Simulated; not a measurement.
## Run report: Mg9O8, nudged elastic band (part 1 of 2)

The run: nudged elastic band of Mg9O8 (defect cell, 17 atoms in the cell). Method and program: DFT PBE-D3(BJ), scalar-relativistic, plane waves, PAW, PAW set soft_1, no spin polarisation.

The structure derives from an entry of the Crystallography Open Database. One setting was made poor on purpose. It belongs to a series of runs on one base structure; here: band between the two ends.

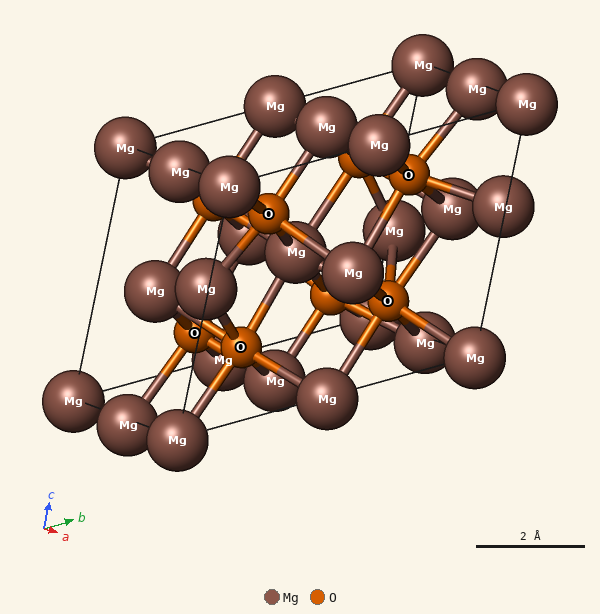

The starting structure (ball-and-stick view of the cell of the calculation, seen slightly off an axis). An atom can appear more than once, as a periodic image.

**The input**
```yaml
crystal:
  lattice:
    - [0.0, 4.1988, 4.1988]
    - [4.1988, 0.0, 4.1988]
    - [4.1988, 4.1988, 0.0]
  atoms:
    - { symbol: Mg, position: [0.01660336, -0.007731, -0.00435851] }
    - { symbol: O, position: [0.29307412, 0.26355584, 0.22172331] }
    - { symbol: Mg, position: [-0.14671097, 0.04899079, 0.54886897] }
    - { symbol: O, position: [0.26622233, 0.24465048, 0.74458031] }
    - { symbol: Mg, position: [0.01667568, 0.49572334, -0.00439851] }
    - { symbol: O, position: [0.29311406, 0.7217653, 0.22167889] }
    - { symbol: Mg, position: [0.01666188, 0.4957538, 0.49210838] }
    - { symbol: O, position: [0.29306426, 0.72181399, 0.76346964] }
    - { symbol: Mg, position: [0.51811612, 0.00330609, -0.02458128] }
    - { symbol: O, position: [0.74515868, 0.26072572, 0.23355136] }
    - { symbol: Mg, position: [0.51808837, 0.00329585, 0.50322352] }
    - { symbol: O, position: [0.74522363, 0.26068677, 0.76059867] }
    - { symbol: Mg, position: [0.52302201, 0.49239237, -0.00769802] }
    - { symbol: O, position: [0.73713714, 0.75443088, 0.25429771] }
    - { symbol: Mg, position: [0.51811798, 0.47549937, 0.50322953] }
    - { symbol: O, position: [0.74515918, 0.73364603, 0.7606335] }
    - { symbol: Mg, position: [0.27156597, 0.90953368, 0.40943654] }
basis:
  ecutwfc: 420.0
kpoints:
  mp_grid: { grid: [2, 2, 2] }
hamiltonian:
  xc: pbe
  dispersion: d3bj
  pseudopotentials: { kind: paw, paw: { folder: soft_1 } }
scf:
  occupations: { method: fermi_dirac, width: 0.05 }
  lower_state_search: "off"
  max_iter: 68
neb:
  images: 4
  f_tol: 0.05
  max_iterations: 50
  order_check: false
  climbing: false
  final_atoms:
    - { symbol: Mg, position: [-0.01696933, 0.00428763, 0.00400096] }
    - { symbol: O, position: [0.25554269, 0.23905995, 0.23885681] }
    - { symbol: Mg, position: [-0.01696049, 0.00432075, 0.50786633] }
    - { symbol: O, position: [0.25553346, 0.2390586, 0.76571718] }
    - { symbol: Mg, position: [-0.01695613, 0.50811906, 0.00403816] }
    - { symbol: O, position: [0.25549715, 0.7659347, 0.23886902] }
    - { symbol: Mg, position: [0.14954803, 0.44998436, 0.44980582] }
    - { symbol: O, position: [0.26203344, 0.74587519, 0.74563984] }
    - { symbol: Mg, position: [0.47679336, 0.00759464, 0.00739051] }
    - { symbol: O, position: [0.73324484, 0.25548287, 0.25523586] }
    - { symbol: Mg, position: [0.48226794, 0.02314732, 0.49688308] }
    - { symbol: O, position: [0.70623806, 0.23679368, 0.77809117] }
    - { symbol: Mg, position: [0.48222268, 0.49712913, 0.0229269] }
    - { symbol: O, position: [0.70634241, 0.77831654, 0.23650856] }
    - { symbol: Mg, position: [0.48218789, 0.49715042, 0.49693095] }
    - { symbol: O, position: [0.70640289, 0.77828483, 0.77800612] }
    - { symbol: Mg, position: [0.7317916, 0.5892708, 0.58906259] }
```

Hardware: 1 thread of Arm Neoverse V2, 24 GiB of memory available, shared host.

Launch command:
```bash
dft run input.yaml --threads 1 --pin off --max-ram 3072MiB --backend cpu --events-out ev --progress --plain --runs-dir out
```

**Output**
```
Warning: neb: disabling space-group detection — the band's intermediate images generally break the endpoint symmetry, so no spatial operation reduces the k-mesh or symmetrises the density, except that a semilocal band can use its path's symmetry ahead of convergence; time reversal is kept, so that k and −k are solved as one point where they differ and the mesh holds both, and exact exchange and, on two spinor components, a DFT+U term hold to it where the run has them: on two components no moment then forms, and a state that bears one, which a typed moment (crystal.atoms[].spin; refused beside efield: under a hybrid functional) reaches, can lie lower, under hf by electronvolts; crystal.symmetry.detect: false (a key that needs symmetry detection or time reversal refuses this as the deck is read) with time_reversal: false beside it drops time reversal too
Engine: dft, aarch64-unknown-linux-gnu
Pseudopotentials: kind: paw
Pseudopotential: Mg, paw, valence charge 10, recommended cutoff 420 eV (normal), [file]
Pseudopotential: O, paw, valence charge 6, recommended cutoff 420 eV (normal), [file]
Functional definition: PBE
  parameter kappa = 0.804
  parameter beta = 0.06672455060314922
  exchange = pbe_x(kappa = kappa, mu = beta*pi^2/3)
  correlation = pbe_c(beta = beta)
NEB image 0
Crystal: 17 atoms, lattice volume = 148.049 Å³
Basis set: ecut = 420 eV, 2891 PW (Γ), exchange–correlation on 80×80×80 points (8 copies of the dense FFT grid, shifted against one another)
Bands: 86, of which v1, the nominal top of the filled ones, is band 69 counted from 1 (68 counted from 0)
Symmetry: 1 space group operations
k-points: 8
Non-local potential: Mg, projectors of the file, l = 0: 3, l = 1: 2, l = 2: 1
Non-local potential: O, projectors of the file, l = 0: 2, l = 1: 2, l = 2: 1
PAW form: soft (Blöchl's): semilocal exchange-correlation on the pseudo side does not see the compensation charge
PAW one-centre angular grid: Mg, 110 points (default); XC on 64 Gauss nodes
PAW one-centre angular grid: O, 110 points (default); XC on 64 Gauss nodes
Initial density: superposition of atomic densities (chi_scale 0.1, normalization cell, long waves kept (reshape's long-wave potential 0.11 eV rms))
Initial wavefunctions: pseudopotential atomic-orbital guess
Functional: x = pbe(κ = 0.804, μ = 0.2195149727645171), c = pbe(β = 0.06672455060314922)
SCF iter   1: F=—  HF=-21869.235437 eV  |F-HF|=—  |Δ(HF+E_count)|=         —  Δρ=7.78e-2  dr2=9.52e0  ethr=3.10e-3  ⟨swp⟩=6.2  Hψ=2835  notcnv=0  defer=16
preconditioner: auto → Resta (q_TF=auto, 2.697 Å⁻¹)  ε∞=3.6  [insulator: Δε(μ)=1.067 eV  Ē_g=15.509 eV  σ=0.050 eV  W_gap=1.00  n_scr=58 (ndim 8)  ℏωp=24.8 eV  f_vac=0.000  D(μ)=0.00/eV (n_scr^D=0)  ε∞_Penn≈3.6]
SCF iter   2: F=—  HF=-21867.539391 eV  |F-HF|=—  |Δ(HF+E_count)|=    1.70e0  Δρ=3.82e-2  dr2=2.47e0  ethr=3.10e-3  ⟨swp⟩=2.9  Hψ=1326  notcnv=0  defer=77
SCF iter   3: F=—  HF=-21867.389079 eV  |F-HF|=—  |Δ(HF+E_count)|=   1.50e-1  Δρ=7.71e-3  dr2=8.86e-2  ethr=1.79e-3  ⟨swp⟩=3.8  Hψ=1274  notcnv=0  defer=74
SCF iter   4: F=—  HF=-21867.397548 eV  |F-HF|=—  |Δ(HF+E_count)|=   8.47e-3  Δρ=1.65e-3  dr2=5.47e-3  ethr=6.42e-5  ⟨swp⟩=2.2  Hψ=1030  notcnv=0  defer=74
SCF iter   5: F=—  HF=-21867.397892 eV  |F-HF|=—  |Δ(HF+E_count)|=   3.45e-4  Δρ=4.34e-4  dr2=2.37e-4  ethr=3.96e-6  ⟨swp⟩=2.0  Hψ=871  notcnv=0  defer=74
SCF iter   6: F=—  HF=-21867.397872 eV  |F-HF|=—  |Δ(HF+E_count)|=   2.02e-5  Δρ=1.03e-4  dr2=1.41e-5  ethr=1.72e-7  ⟨swp⟩=2.0  Hψ=1118  notcnv=0  defer=74
SCF iter   7: F=—  HF=-21867.397834 eV  |F-HF|=—  |Δ(HF+E_count)|=   3.84e-5  Δρ=2.12e-5  dr2=6.04e-7  ethr=1.02e-8  ⟨swp⟩=2.0  Hψ=1161  notcnv=0  defer=74
SCF iter   8: F=-21867.397834 eV  HF=-21867.397834 eV  |F-HF|=1.58e-8  |Δ(HF+E_count)|=   4.48e-8  Δρ=5.89e-6  dr2=3.14e-8  ethr=7.25e-11  ⟨swp⟩=4.1  Hψ=2383  notcnv=0
SCF 1 converged in 8 iterations: F = -21867.397834 eV  dr2 = 3.14e-8
  greatest PAW one-centre occupation: 1.001 electrons in one spin orbital (limit 2), on the Mg atom at site 2 (counted from 0), in its partial waves of l = 1
NSCF: frozen V_eff on 8 k-points
NEB image 5
SCF iter   1: F=—  HF=-21869.247493 eV  |F-HF|=—  |Δ(HF+E_count)|=         —  Δρ=7.78e-2  dr2=9.54e0  ethr=3.10e-3  ⟨swp⟩=6.2  Hψ=2863  notcnv=0  defer=15
preconditioner: auto → Resta (q_TF=auto, 2.697 Å⁻¹)  ε∞=3.6  [insulator: Δε(μ)=1.112 eV  Ē_g=15.509 eV  σ=0.050 eV  W_gap=1.00  n_scr=58 (ndim 8)  ℏωp=24.8 eV  f_vac=0.000  D(μ)=0.00/eV (n_scr^D=0)  ε∞_Penn≈3.6]
SCF iter   2: F=—  HF=-21867.544184 eV  |F-HF|=—  |Δ(HF+E_count)|=    1.70e0  Δρ=3.83e-2  dr2=2.49e0  ethr=3.10e-3  ⟨swp⟩=2.9  Hψ=1334  notcnv=0  defer=77
SCF iter   3: F=—  HF=-21867.390166 eV  |F-HF|=—  |Δ(HF+E_count)|=   1.54e-1  Δρ=7.69e-3  dr2=8.88e-2  ethr=1.80e-3  ⟨swp⟩=3.6  Hψ=1224  notcnv=0  defer=74
SCF iter   4: F=—  HF=-21867.398126 eV  |F-HF|=—  |Δ(HF+E_count)|=   7.96e-3  Δρ=1.65e-3  dr2=5.50e-3  ethr=6.43e-5  ⟨swp⟩=2.4  Hψ=1130  notcnv=0  defer=74
SCF iter   5: F=—  HF=-21867.398454 eV  |F-HF|=—  |Δ(HF+E_count)|=   3.28e-4  Δρ=4.44e-4  dr2=2.44e-4  ethr=3.99e-6  ⟨swp⟩=2.0  Hψ=865  notcnv=0  defer=74
SCF iter   6: F=—  HF=-21867.398423 eV  |F-HF|=—  |Δ(HF+E_count)|=   3.06e-5  Δρ=1.07e-4  dr2=1.49e-5  ethr=1.77e-7  ⟨swp⟩=2.0  Hψ=1118  notcnv=0  defer=74
SCF iter   7: F=—  HF=-21867.398384 eV  |F-HF|=—  |Δ(HF+E_count)|=   3.98e-5  Δρ=2.14e-5  dr2=6.35e-7  ethr=1.08e-8  ⟨swp⟩=2.0  Hψ=1183  notcnv=0  defer=74
SCF iter   8: F=-21867.398384 eV  HF=-21867.398384 eV  |F-HF|=1.36e-8  |Δ(HF+E_count)|=   6.76e-8  Δρ=6.05e-6  dr2=3.41e-8  ethr=7.25e-11  ⟨swp⟩=4.1  Hψ=2383  notcnv=0
SCF 2 converged in 8 iterations: F = -21867.398384 eV  dr2 = 3.41e-8
  greatest PAW one-centre occupation: 1.001 electrons in one spin orbital (limit 2), on the Mg atom at site 6 (counted from 0), in its partial waves of l = 1
NSCF: frozen V_eff on 8 k-points
NEB end point (image 0): max|allowed force component| = 2.309e-2 eV/Å (the criterion of neb.relax_end_points is 1.000e-2)
NEB end point (image 5): max|allowed force component| = 1.174e-2 eV/Å (the criterion of neb.relax_end_points is 1.000e-2)
NEB image 1
Initial density: superposition of atomic densities (chi_scale 0.1, normalization cell, long waves kept (reshape's long-wave potential 0.09 eV rms))
SCF iter   1: F=—  HF=-21865.242999 eV  |F-HF|=—  |Δ(HF+E_count)|=         —  Δρ=7.90e-2  dr2=9.12e0  ethr=3.10e-3  ⟨swp⟩=6.2  Hψ=2725  notcnv=0  defer=17
preconditioner: auto → Resta (q_TF=auto, 2.697 Å⁻¹)  ε∞=3.5  [insulator: Δε(μ)=0.747 eV  Ē_g=15.706 eV  σ=0.050 eV  W_gap=1.00  n_scr=58 (ndim 8)  ℏωp=24.8 eV  f_vac=0.000  D(μ)=0.01/eV (n_scr^D=0)  ε∞_Penn≈3.5]
SCF iter   2: F=—  HF=-21863.454477 eV  |F-HF|=—  |Δ(HF+E_count)|=    1.79e0  Δρ=3.76e-2  dr2=1.91e0  ethr=3.10e-3  ⟨swp⟩=3.0  Hψ=1271  notcnv=0  defer=80
SCF iter   3: F=—  HF=-21863.479276 eV  |F-HF|=—  |Δ(HF+E_count)|=   2.48e-2  Δρ=1.29e-2  dr2=1.63e-1  ethr=1.39e-3  ⟨swp⟩=2.6  Hψ=1079  notcnv=0  defer=80
SCF iter   4: F=—  HF=-21863.482079 eV  |F-HF|=—  |Δ(HF+E_count)|=   2.80e-3  Δρ=3.99e-3  dr2=1.89e-2  ethr=1.18e-4  ⟨swp⟩=2.0  Hψ=917  notcnv=0  defer=80
SCF iter   5: F=—  HF=-21863.488713 eV  |F-HF|=—  |Δ(HF+E_count)|=   6.63e-3  Δρ=7.78e-4  dr2=1.22e-3  ethr=1.37e-5  ⟨swp⟩=2.0  Hψ=1079  notcnv=0  defer=80
[...]
  greatest PAW one-centre occupation: 1.003 electrons in one spin orbital (limit 2), on the Mg atom at site 16 (counted from 0), in its partial waves of l = 1
NEB image 2
Initial density: superposition of atomic densities (chi_scale 0.1, normalization cell, long waves kept (reshape's long-wave potential 0.07 eV rms))
preconditioner: auto → Resta (q_TF=auto, 2.697 Å⁻¹)  ε∞=3.6  [insulator: Δε(μ)=0.185 eV  Ē_g=14.921 eV  σ=0.050 eV  W_gap=0.73  n_scr=58 (ndim 8)  ℏωp=24.0 eV  f_vac=0.000  D(μ)=1.43/eV (n_scr^D=8)  ε∞_Penn≈3.6]
  greatest PAW one-centre occupation: 1.009 electrons in one spin orbital (limit 2), on the Mg atom at site 16 (counted from 0), in its partial waves of l = 1
NEB image 3
preconditioner: auto → Resta (q_TF=auto, 2.697 Å⁻¹)  ε∞=3.6  [insulator: Δε(μ)=0.223 eV  Ē_g=14.922 eV  σ=0.050 eV  W_gap=0.80  n_scr=58 (ndim 8)  ℏωp=24.0 eV  f_vac=0.000  D(μ)=1.13/eV (n_scr^D=0)  ε∞_Penn≈3.6]
preconditioner: auto → Kerker (q_TF=auto, 2.697 Å⁻¹)  [metal: Δε(μ)=0.040 eV  Ē_g=15.748 eV  σ=0.050 eV  W_gap=0.20  n_scr=58 (ndim 8)  ℏωp=24.8 eV  f_vac=0.000  D(μ)=5.86/eV (n_scr^D=58)]
NEB image 4
preconditioner: auto → Resta (q_TF=auto, 2.697 Å⁻¹)  ε∞=3.5  [insulator: Δε(μ)=0.781 eV  Ē_g=15.707 eV  σ=0.050 eV  W_gap=1.00  n_scr=58 (ndim 8)  ℏωp=24.8 eV  f_vac=0.000  D(μ)=0.01/eV (n_scr^D=0)  ε∞_Penn≈3.5]
NEB iter   1: max|band force component| = 1.601e1 eV/Å  barrier→ = 12.7189 eV  barrier← = 12.7194 eV  Δτ_max = 0.1548 Å  (53 SCF iters)
NEB image 1
Initial density: handed on by an earlier stage of this run
Initial wavefunctions: those handed on with the density
preconditioner: auto → Kerker (q_TF=auto, 2.697 Å⁻¹)  [metal: Δε(μ)=0.028 eV  Ē_g=15.752 eV  σ=0.050 eV  W_gap=0.14  n_scr=58 (ndim 8)  ℏωp=24.8 eV  f_vac=0.000  D(μ)=7.41/eV (n_scr^D=64)]
  greatest PAW one-centre occupation: 1.002 electrons in one spin orbital (limit 2), on the Mg atom at site 16 (counted from 0), in its partial waves of l = 1
NEB image 2
preconditioner: auto → Kerker (q_TF=auto, 2.697 Å⁻¹)  [metal: Δε(μ)=0.024 eV  Ē_g=15.702 eV  σ=0.050 eV  W_gap=0.12  n_scr=58 (ndim 8)  ℏωp=24.8 eV  f_vac=0.000  D(μ)=5.35/eV (n_scr^D=50)]
  greatest PAW one-centre occupation: 1.006 electrons in one spin orbital (limit 2), on the Mg atom at site 16 (counted from 0), in its partial waves of l = 1
NEB image 3
preconditioner: auto → Kerker (q_TF=auto, 2.697 Å⁻¹)  [metal: Δε(μ)=0.022 eV  Ē_g=15.702 eV  σ=0.050 eV  W_gap=0.11  n_scr=58 (ndim 8)  ℏωp=24.8 eV  f_vac=0.000  D(μ)=5.40/eV (n_scr^D=50)]
NEB image 4
preconditioner: auto → Kerker (q_TF=auto, 2.697 Å⁻¹)  [metal: Δε(μ)=0.047 eV  Ē_g=15.752 eV  σ=0.050 eV  W_gap=0.23  n_scr=58 (ndim 8)  ℏωp=24.8 eV  f_vac=0.000  D(μ)=6.90/eV (n_scr^D=58)]
NEB iter   2: max|band force component| = 8.322e0 eV/Å  barrier→ = 6.7138 eV  barrier← = 6.7143 eV  Δτ_max = 0.2000 Å  (40 SCF iters)
[... from here on the SCF iterations and repeated set-up lines of each step are left out, up to the last step ...]
NEB image 1
NEB image 2
NEB image 3
NEB image 4
NEB iter   3: max|band force component| = 3.485e0 eV/Å  barrier→ = 1.9809 eV  barrier← = 1.9814 eV  Δτ_max = 0.1275 Å  (41 SCF iters)
NEB image 1
NEB image 2
NEB image 3
NEB image 4
NEB iter   4: max|band force component| = 8.143e-1 eV/Å  barrier→ = 1.1341 eV  barrier← = 1.1346 eV  Δτ_max = 0.0693 Å  (38 SCF iters)
NEB image 1
NEB image 2
NEB image 3
NEB image 4
NEB iter   5: max|band force component| = 4.268e-1 eV/Å  barrier→ = 0.9998 eV  barrier← = 1.0004 eV  Δτ_max = 0.0635 Å  (31 SCF iters)
NEB image 1
NEB image 2
NEB image 3
NEB image 4
NEB iter   6: max|band force component| = 2.354e-1 eV/Å  barrier→ = 0.9334 eV  barrier← = 0.9339 eV  Δτ_max = 0.0547 Å  (32 SCF iters)
NEB image 1
NEB image 2
NEB image 3
NEB image 4
NEB iter   7: max|band force component| = 2.754e-1 eV/Å  barrier→ = 0.8928 eV  barrier← = 0.8934 eV  Δτ_max = 0.0273 Å  (29 SCF iters)
NEB image 1
NEB image 2
NEB image 3
NEB image 4
NEB iter   8: max|band force component| = 1.659e-1 eV/Å  barrier→ = 0.8861 eV  barrier← = 0.8866 eV  Δτ_max = 0.0273 Å  (27 SCF iters)
NEB image 1
NEB image 2
NEB image 3
NEB image 4
NEB iter   9: max|band force component| = 9.802e-2 eV/Å  barrier→ = 0.8839 eV  barrier← = 0.8844 eV  Δτ_max = 0.0273 Å  (26 SCF iters)
NEB image 1
NEB image 2
NEB image 3
NEB image 4
NEB iter  10: max|band force component| = 1.108e-1 eV/Å  barrier→ = 0.8739 eV  barrier← = 0.8744 eV  Δτ_max = 0.0273 Å  (26 SCF iters)
NEB image 1
NEB image 2
NEB image 3
NEB image 4
NEB iter  11: max|band force component| = 8.018e-2 eV/Å  barrier→ = 0.8596 eV  barrier← = 0.8602 eV  Δτ_max = 0.0137 Å  (30 SCF iters)
NEB image 1
NEB image 2
NEB image 3
NEB image 4
NEB iter  12: max|band force component| = 8.163e-2 eV/Å  barrier→ = 0.8558 eV  barrier← = 0.8563 eV  Δτ_max = 0.0068 Å  (27 SCF iters)
NEB image 1
preconditioner: auto → Kerker (q_TF=auto, 2.697 Å⁻¹)  [metal: Δε(μ)=0.017 eV  Ē_g=15.676 eV  σ=0.050 eV  W_gap=0.09  n_scr=58 (ndim 8)  ℏωp=24.8 eV  f_vac=0.000  D(μ)=5.74/eV (n_scr^D=58)]
NEB image 2
preconditioner: auto → Kerker (q_TF=auto, 2.697 Å⁻¹)  [metal: Δε(μ)=0.055 eV  Ē_g=15.645 eV  σ=0.050 eV  W_gap=0.27  n_scr=58 (ndim 8)  ℏωp=24.8 eV  f_vac=0.000  D(μ)=5.07/eV (n_scr^D=50)]
NEB image 3
preconditioner: auto → Kerker (q_TF=auto, 2.697 Å⁻¹)  [metal: Δε(μ)=0.067 eV  Ē_g=15.648 eV  σ=0.050 eV  W_gap=0.32  n_scr=58 (ndim 8)  ℏωp=24.8 eV  f_vac=0.000  D(μ)=4.94/eV (n_scr^D=26)]
NEB image 4
preconditioner: auto → Kerker (q_TF=auto, 2.697 Å⁻¹)  [metal: Δε(μ)=0.030 eV  Ē_g=15.675 eV  σ=0.050 eV  W_gap=0.15  n_scr=58 (ndim 8)  ℏωp=24.8 eV  f_vac=0.000  D(μ)=5.70/eV (n_scr^D=58)]
NEB image 1
NSCF: frozen V_eff on 8 k-points
NEB image 3
NSCF: frozen V_eff on 8 k-points
NEB image 4
NSCF: frozen V_eff on 8 k-points
NEB image 2
NSCF: frozen V_eff on 8 k-points
the band table was solved once a step of the walk had ended and its energy, with any forces and stress, was formed, with the checks that follow a solve (2578 applications of the Hamiltonian). They found nothing against the state; the energy, forces and stress were not computed again (output.eigenvalues in the input reference)
NEB iter  13: max|band force component| = 3.068e-2 eV/Å  barrier→ = 0.8537 eV  barrier← = 0.8543 eV  Δτ_max = 0.0000 Å  (23 SCF iters)
```

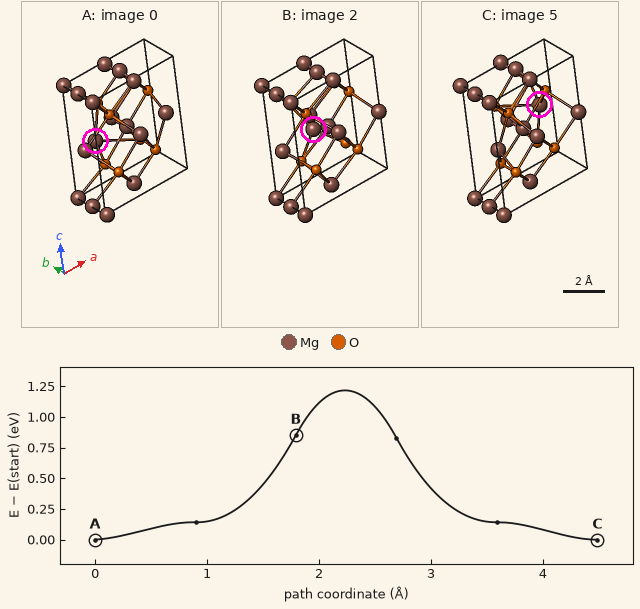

Images of the last band (counted from 0; ball-and-stick, reduced simulation cell, seen slightly off an axis), with the moving atom and its periodic copies ringed, above the energy along the path; the line is a cubic interpolation that uses the forces. The highest image is number 2, 0.854 eV above the start and 0.854 eV above the end; the end lies 0.001 eV below the start. The path is 4.49 Å long, and Mg17 moves most (2.81 Å). The band converged in 13 iterations.

```
Free energy (F): -21866.544130 eV
Harris-Foulkes:  -21866.544130 eV  (|F-HF|=3.07e-8)
Internal energy: -21866.506453 eV  (E = F + TS)
E sigma→0 (E₀):  -21866.525292 eV
Entropy (-TS):   -0.037678 eV (-2.216 meV/atom)
Fermi energy:    15.678567 eV
--- Per-component energies (eV) ---
  E_band       = -2486.778170
  E_kinetic    = 2055.821710
  E_local      = -14772.672811  (includes V_loc(G=0)·N_el)
  E_nonlocal   = 2178.265929
  E_hartree    = 4924.927647
  E_xc         = -844.193002
  E_vxc        = -1082.798146  (∫ρ·V_xc dr)
  E_paw        = -4001.894920  (= ΣΔE_a)
  E_vpaw       = -715.253055  (= ΣTr[D̂ρ^β])
  E_aug_tail   = 0.004980  (compensation charges beyond the density's cutoff)
  E_ewald      = -11401.052862
  E_disp       = -5.713124  (pairwise vdW)
  E_smearing   = -0.037678  (= −TS)
  E_closure    = 0.000000  (closes the sum)
  Σ components = -21866.544130   (vs F -21866.544130, Δ=0.00e0)
```

Cost: the PBE-D3(BJ) path search behind this (17 atoms in its input) took 3.9 min of wall time on one thread of Arm Neoverse V2. The machine was shared, so the time is rough. The program was a development build.
